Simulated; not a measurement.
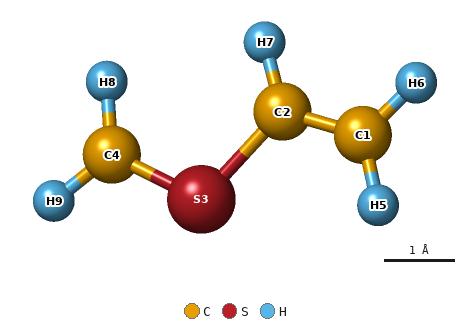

**Figure 1.** The structure as given in the input (ball-and-stick view, seen at a tilt; atoms are numbered from 1 in the order of the input). Bond lengths as drawn: C–C 1.33 Å, C–H 1.08 to 1.09 Å and C–S 1.60 to 1.73 Å.

**Run report: C$_{3}$H$_{5}$S (charge +1), single-point calculation**

System: C$_{3}$H$_{5}$S, charge +1.
Method: RKS PBE-D4/def2-TZVPP.

The geometry comes from this level: PBE0-D4/def2-TZVP.

### Output
```
Functional definition: PBE
  name "PBE"
  cite "Perdew, Burke & Ernzerhof, Phys. Rev. Lett. 77, 3865 (1996) doi:10.1103/PhysRevLett.77.3865"
  parent pbe
  parameter kappa = 0.804
  parameter beta = 0.06672455060314922
  exchange = pbe_x(kappa = kappa, mu = beta*pi^2/3)
  correlation = pbe_c(beta = beta)
1119 factors; their error is unknown
mean field evaluation 1: about -13992.7386 eV, gradient 8.9e1 eV
mean field evaluation 2: about -13963.7750 eV, gradient 1.3e2 eV
mean field evaluation 4: about -14011.2639 eV, gradient 9.8e0 eV
mean field evaluation 8: about -14011.5125 eV, gradient 3.0e-1 eV
mean field evaluation 16: about -14011.4904 eV, gradient 2.8e-4 eV
mean field -14011.49035386 eV, -514.9127731749 hartree, gradient 5.7e-5 eV, S^2 0.000000; 0 other end points of the search recorded, 0 dependent functions left out
reference -14011.49039156 eV, -514.9127745605 hartree; 19, 19 occupied and 186, 186 virtual orbitals, 1119 factors
Total energy: -14011.63941763 eV, -514.9182511676 hartree
```

This output came from the following input.

### The input
```yaml
crystal:
  periodic: [false, false, false]
  atoms:
    - {symbol: C, position_ang: [0.585834, 1.613702, -0.790544]}
    - {symbol: C, position_ang: [-0.138067, 0.609392, -0.299444]}
    - {symbol: S, position_ang: [0.732179, -0.732448, 0.361398]}
    - {symbol: C, position_ang: [-0.345275, -1.797590, 0.881405]}
    - {symbol: H, position_ang: [1.671286, 1.610059, -0.786081]}
    - {symbol: H, position_ang: [0.093662, 2.480613, -1.217208]}
    - {symbol: H, position_ang: [-1.221707, 0.574842, -0.285242]}
    - {symbol: H, position_ang: [-1.418356, -1.649967, 0.806157]}
    - {symbol: H, position_ang: [0.040439, -2.708602, 1.329559]}
basis:
  gaussian: {orbitals: def2-TZVPP}
total_charge: 1
hamiltonian: {xc: pbe, dispersion: d4}
```

Launched with:
```bash
dft run in.yaml --threads 2 --pin off --events-out ev --progress --plain --max-ram 4352MiB
```

### Summary

```csv
quantity,value
outcome,converged
total energy,−14011.6394 eV
mean-field energy,−14011.4904 eV
dispersion energy,−0.1490 eV
SCF solution under orbital rotations,stable
hardware,"2 threads of Intel Xeon @ 2.90GHz, 15 GiB of memory available, shared host"
wall time,2 s (CPU time 3.5 s)
peak memory,0.24 GiB
```
